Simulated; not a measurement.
# Magnetic order in a calculation of VI₃

VI₃, hexagonal, space group P6₃/mmc (No. 194). Collinear spins, PBEsol+U. Red arrows stand for moments up, blue ones for moments down; the arrows' direction in space is only a way to draw them. Other atoms are drawn small. Thin lines mark a cell that repeats in the calculation.

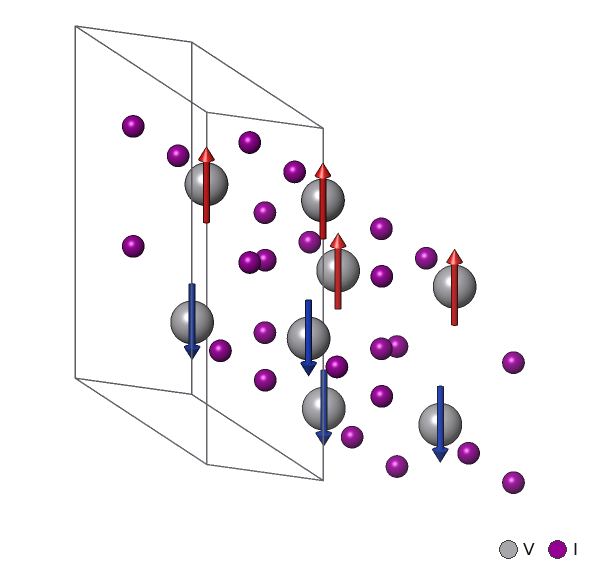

The V atoms carry 2.37 μB each, as the program attributes them to the atoms. Weaker moments, up to 0.15 μB on I, have no arrow. Counted once each, as many moments point up as down, so the order is antiferromagnetic; the picture shows some atoms more than once. Seen from any one V atom, both V at 3.67 Å are parallel; all six V at 6.41 Å are antiparallel. One run doesn't tell whether another order has a lower energy.

The run (SCF, PBEsol+U, spin-polarised, VI3, 8 atoms, k-mesh 4×4×6, cutoff 420 eV) took 50 s on 4 threads of Intel Xeon Platinum 8488C (Sapphire Rapids), shared host.
